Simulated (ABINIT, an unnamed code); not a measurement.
# Re: vibrational entropy S against temperature, fitted and tested on a withheld row

This is not the structure that Re takes at ambient pressure and room temperature (hexagonal, No. 194); it is a model or a phase of other conditions.

System: Re, 1 Re in the cell, space group Fm-3m. Cell as run: a = 2.728, b = 2.728, c = 2.728 Å, angles 60.0, 60.0, 60.0°, 1 atoms.

Method: DFT LDA, scalar-relativistic, plane waves, PseudoDojo norm-conserving pseudopotentials (ABINIT 10.8.3). Settings shared by all rows: cutoff 30 Ha, 16×16×16 k-mesh, nonlocal form Legendre, Gaussian occupations, smearing width 0.01 Ha, 4×4×4 q-mesh, DOS mesh 20×20×20. The base run prints -0.57 GPa, mostly the error of a finite basis; the relaxation, with a smoothed and higher cutoff, had brought the cell to rest. These are harmonic frequencies at zero temperature: anharmonic shifts and linewidths and thermal expansion are left out. Spin-orbit coupling is left out, which can matter for the heavy elements here. The cutoff lies under the value recommended for these files.

Harmonic thermodynamic functions per atom, summed over the density of states scaled to three modes an atom; melting is ignored.

Computed values, one withheld:

| temperature (K) | vibrational entropy S (J/mol-atom/K) |
| --- | --- |
| 0 | 0.00 |
| 50 | 3.51 |
| 100 | 13.36 |
| 200 | 28.12 |
| 300 | 37.72 |
| 400 | 44.72 |
| 500 | 50.20 |
| 600 | ? |
| 700 | 58.52 |
| 800 | 61.83 |
| 900 | 64.75 |
| 1000 | 67.37 |

**Question.** What vibrational entropy S should the row at temperature = 600 K hold? Fit a suitable law to the other rows.

**Law.** At high temperature the harmonic entropy is S = 3R [ln(T/θ₀) + 1] + b/T², with kθ₀ the geometric mean of ħω, so S − 3R ln T is a straight line in 1/T² (3R = 24.943 J/(mol K), T in K). Only rows from 300 K up are used. In symbols, S − 3R ln T = c0 + c1 (10⁴/T²), with vibrational entropy S in J/mol-atom/K.

**Fit.** Least squares on 7 rows: the means are 0.0388556 for 10⁴/T² and -104.821 for S − 3R ln T; the sums about the means are Sxx = 0.00819644 and Sxy = 0.030859. So c1 = Sxy/Sxx = 3.7649 and c0 = -104.821 − c1 × 0.0388556 = -104.967.

| temperature (K) | 10⁴/T² | S − 3R ln T | computed | fit | computed − fit |
| --- | --- | --- | --- | --- | --- |
| 300 | 0.11111 | -104.5517 | 37.72 | 37.723 | -0.003 |
| 400 | 0.0625 | -104.7275 | 44.72 | 44.716 | 0.004 |
| 500 | 0.04 | -104.8135 | 50.20 | 50.197 | 0.003 |
| 700 | 0.020408 | -104.8862 | 58.52 | 58.516 | 0.004 |
| 800 | 0.015625 | -104.9069 | 61.83 | 61.829 | 0.001 |
| 900 | 0.012346 | -104.9249 | 64.75 | 64.754 | -0.004 |
| 1000 | 0.01 | -104.9329 | 67.37 | 67.374 | -0.004 |

The intercept is 3R (1 − ln θ₀), so θ₀ = exp(1 − c0/3R) = 183 K, or 127 cm⁻¹.

**Prediction.** At temperature = 600 K, 10⁴/T² = 0.027778, the fit gives S − 3R ln T = -104.8624, so the law predicts 54.699 J/mol-atom/K. The computed value is 54.70 J/mol-atom/K, within one unit of its last digit of the prediction. The row lies between fitted rows, so this is an interpolation.

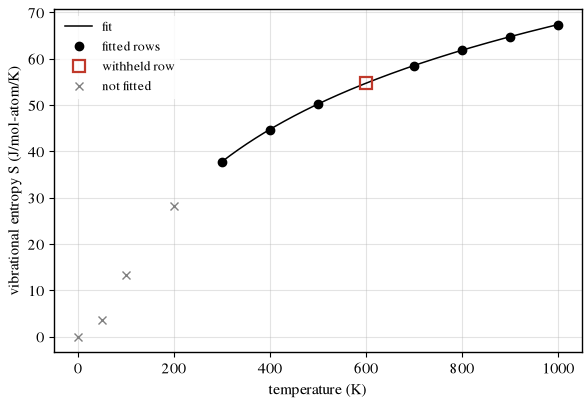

The rows, the fitted law and the withheld row.

Measured cost of this study's runs, whether or not they are used above (ABINIT, LDA, Re, 1 atom, k-mesh 16×16×16, cutoff 30 Ha), on shared hosts:

| run | q-mesh | hardware | wall time |
| --- | --- | --- | --- |
| single point | – | 8 MPI ranks of AMD EPYC 7R43 (Zen 3) | 8.8 s |
| phonons by linear response | 4×4×4 | 8 MPI ranks of AMD EPYC 7R43 (Zen 3) | 33 min |
| phonon density of states | 4×4×4 | 1 thread of AMD EPYC 7R43 (Zen 3) | 0.9 s |

Each time is that of one step. Some steps read the files of earlier runs, which need not all be listed here.

[Hosts, paths, dates, database ids (printed as entryN), source tags and the programs' standing remarks are cut or masked in the printed files.]
